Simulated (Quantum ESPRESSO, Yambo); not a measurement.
A series of runs on PbSe (Clausthalite).

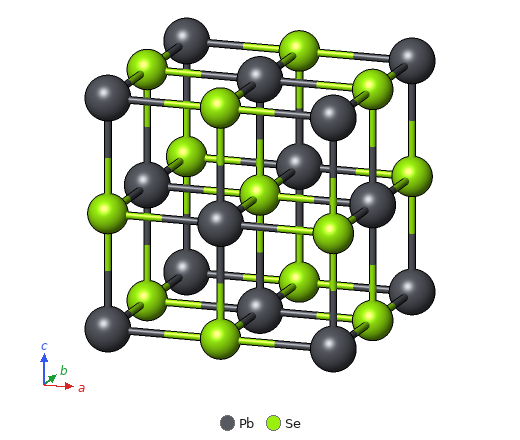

The structure (lead dark grey, selenium green). Some periodic images of atoms are drawn too.

Symmetry: Fm-3m, No. 225, cubic system. The conventional cell has a = 6.121 Å, b = 6.121 Å, c = 6.121 Å, α = 90.00°, β = 90.00°, γ = 90.00°. Pb has 6 Se at 3.06 Å nearest. Se has 6 Pb at 3.06 Å nearest. Farther neighbours and most contacts between anions are not listed.

```cif
data_structure
_symmetry_space_group_name_H-M 'P 1'
_symmetry_Int_Tables_number 1
_cell_length_a 4.3284
_cell_length_b 4.3284
_cell_length_c 4.3284
_cell_angle_alpha 60.000
_cell_angle_beta 60.000
_cell_angle_gamma 60.000
_cell_volume 57.34
loop_
_atom_site_label
_atom_site_type_symbol
_atom_site_fract_x
_atom_site_fract_y
_atom_site_fract_z
_atom_site_occupancy
Pb1 Pb 0.00000 0.00000 0.00000 1
Se2 Se 0.50000 0.50000 0.50000 1
```

The cell and positions come from the Crystallography Open Database and are kept as given unless a step says otherwise. Spin-orbit coupling is left out unless a run names it.

G0W0 on PBE (4×4×4 mesh, Godby-Needs plasmon pole) with the bands raised and the other setting held. Program: Yambo 5.3.0.

```csv
run,1000 / bands,G0W0 gap (eV)
"262 bands, screening to 149.7 eV",3.817,0.409
"194 bands, screening to 149.7 eV",5.155,0.384
"134 bands, screening to 149.7 eV",7.463,0.350
"83 bands, screening to 149.7 eV",12.05,0.279
"36 bands, screening to 149.7 eV",27.78,0.108
```

Fit the values against 1000 / bands by a straight line and predict the withheld run, 52 bands, screening to 149.7 eV (1000 / bands = 19.23). How good is the prediction?

Least squares: the means are x = 11.25 and y = 0.306 eV; Σ(x − x̄)(y − ȳ) = -4.708 and Σ(x − x̄)² = 380.6, so the slope is -0.01237.

G0W0: 0.445 −0.01237 x eV, with an r.m.s. residual of 0.010 eV. It predicts 0.207 eV; the run gave 0.154 eV, a miss of −0.053 eV, 18 % of the range of the series. The form is too simple for this series: the cheapest rung is not yet where the law holds.

With all rows in place the slope between neighbours lies between -0.01805 and -0.005437, so the series is no line and its intercept is not to be trusted; the two rows nearest to it give 0.478 eV.

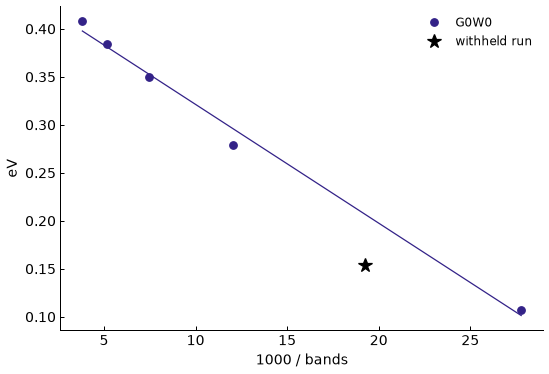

The fit and the withheld run.

Bands and cutoff are coupled, so one setting never gives the basis limit.

Limits: not at the basis limit; model gap, bands may invert with spin-orbit coupling; no spin-orbit coupling; coarse k mesh.

Wall times in the study that this comes from, which may hold more runs than are used here (PBE, PbSe, 2 atoms, cutoff 104 Ry), all on 8 MPI ranks of AMD EPYC 7R43 (Zen 3), shared host:

| program | run | k-mesh | bands | wall time |
| --- | --- | --- | --- | --- |
| Quantum ESPRESSO's pw.x | SCF | 6×6×6 | – | 7.7 s |
| Quantum ESPRESSO's pw.x | states at fixed density | 4×4×4 | 262 | 18 s |

Each time is that of one step. Some steps read the files of earlier runs, which need not all be listed here.

[Paths, hosts, dates, memory and timing lines, banners, echoed tables and standing remarks are left out of the program output.]

[Logs are printed without paths, hosts, clocks, repeated set-up lines and the standing remarks that a program may print on its own settings, such as how far it seeks lower states.]

[Runs of the session that timed out or met a known fault of the program may be left out.]

[Hosts, paths, dates, database ids (printed as entryN), source tags and the programs' standing remarks are cut or masked in the printed files.]

[This study's Quantum ESPRESSO runs used version 7.5.]
